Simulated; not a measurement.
**CH₂B (quartet): inputs that go wrong at distance B1–H3 = 2.710 Å**

3 inputs are run for CH₂B (quartet) as typed; the log has to tell whether the result can be used and what must change.

Method: the settings change from run to run; program: unnamed code, Gaussian basis.

## 1. The geometry

The geometry derives from a PBE0/def2-TZVP stationary point (not a proven minimum). One bond is set to the value named and the two fragments are kept rigid.

4 atoms, charge 0, spin multiplicity 4.

Atoms are counted from 1 here; the program's logs count them from 0.

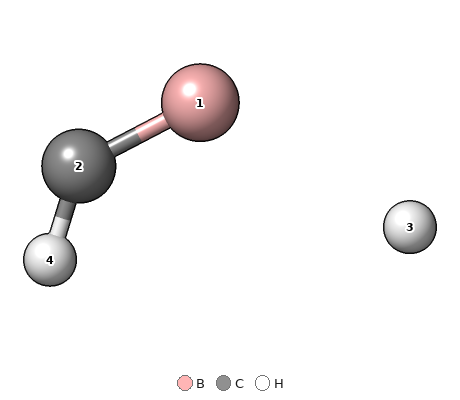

The geometry (boron pink, carbon grey, hydrogen white); atoms are numbered from 1 in the order of the file.

Coordinates:

```
B     0.00000   -0.15562    0.76839
C     0.00000   -0.09536   -0.75726
H     0.00000    2.09551    2.27721
H     0.00000    0.70989   -1.49525
```

## 2. Attempt 1

Input file in.yaml:

```yaml
crystal:
  periodic: [false, false, false]
  atoms:
    - {symbol: B, position_ang: [0.000000, -0.155616, 0.768390]}
    - {symbol: C, position_ang: [0.000000, -0.095358, -0.757260]}
    - {symbol: H, position_ang: [0.000000, 2.095510, 2.277207]}
    - {symbol: H, position_ang: [0.000000, 0.709892, -1.495254]}
basis:
  gaussian: {orbitals: cc-pVDZ}
magnetization: {spin_polarized: false, initial_magnetization: 3}
correlation: {method: sc_nevpt2, electrons: outside_noble_gas, active_space: {window: {electrons: 5, orbitals: 5}, places: [1, 2]}}
accuracy: high
```

The run is started by

```sh
$ dft run in.yaml --threads 1 --pin off --events-out ev --progress --plain --max-ram 2393MiB
```

Log:

```text
Error: invalid value for `correlation.active_space`: name one of window, places and ras
```

Run time: 0.03 s. Hardware: 1 thread of Arm Neoverse V2, shared host.

Diagnosis: The run was refused. The active space is defined twice. To mend it, keep one definition.

## 3. Attempt 2

Input file in.yaml:

```yaml
crystal:
  periodic: [false, false, false]
  atoms:
    - {symbol: B, position_ang: [0.000000, -0.155616, 0.768390]}
    - {symbol: C, position_ang: [0.000000, -0.095358, -0.757260]}
    - {symbol: H, position_ang: [0.000000, 2.095510, 2.277207]}
    - {symbol: H, position_ang: [0.000000, 0.709892, -1.495254]}
basis:
  gaussian: {orbitals: STO-3G, fitting: {mean_field: def2-universal-jkfit}}
magnetization: {spin_polarized: false, initial_magnetization: 3}
correlation: {method: ccsd_t, frozen_orbitals: {B: 0}}
```

Same command.

Log:

```text
Functional definition: HF
  name "HF"
  cite "Fock, Z. Phys. 61, 126 (1930) doi:10.1007/BF01340294"
  parent pbe
  exchange = exact_x
  correlation = 0
Error: "frozen_orbitals" has no count for C
```

Wall time 0.03 s (1 thread of Arm Neoverse V2, shared host).

**Diagnosis.** The run was refused. The frozen-orbital counts are incomplete or too large. Cure: leave frozen_orbitals out, or give each element a count that its core has.

## 4. Attempt 3

Input file in.yaml:

```yaml
crystal:
  periodic: [false, false, false]
  atoms:
    - {symbol: B, position_ang: [0.000000, -0.155616, 0.768390]}
    - {symbol: C, position_ang: [0.000000, -0.095358, -0.757260]}
    - {symbol: H, position_ang: [0.000000, 2.095510, 2.277207]}
    - {symbol: H, position_ang: [0.000000, 0.709892, -1.495254]}
basis:
  gaussian: {orbitals: cc-pVDZ}
magnetization: {spin_polarized: false, initial_magnetization: 3}
correlation: {method: fic_mrcisd_q, electrons: outside_noble_gas}
```

Same command.

Log:

```text
Error: this correlation method needs an active space: name one as the reference
```

Run time: 0.03 s. Hardware: 1 thread of Arm Neoverse V2, shared host.

Diagnosis: The run was refused. This method needs an active space and has none. Fix: add an active_space block.

## 5. Summary

```
attempt                   level    ended                                                  cause    time
      1     NEVPT2(5,5)/cc-pVDZ  refused                      the active space is defined twice  0.03 s
      2  CCSD(T) on ROHF/STO-3G  refused  the frozen-orbital counts are incomplete or too large  0.03 s
      3  'fic_mrcisd_q'/cc-pVDZ  refused         this method needs an active space and has none  0.03 s
```

3 refused.
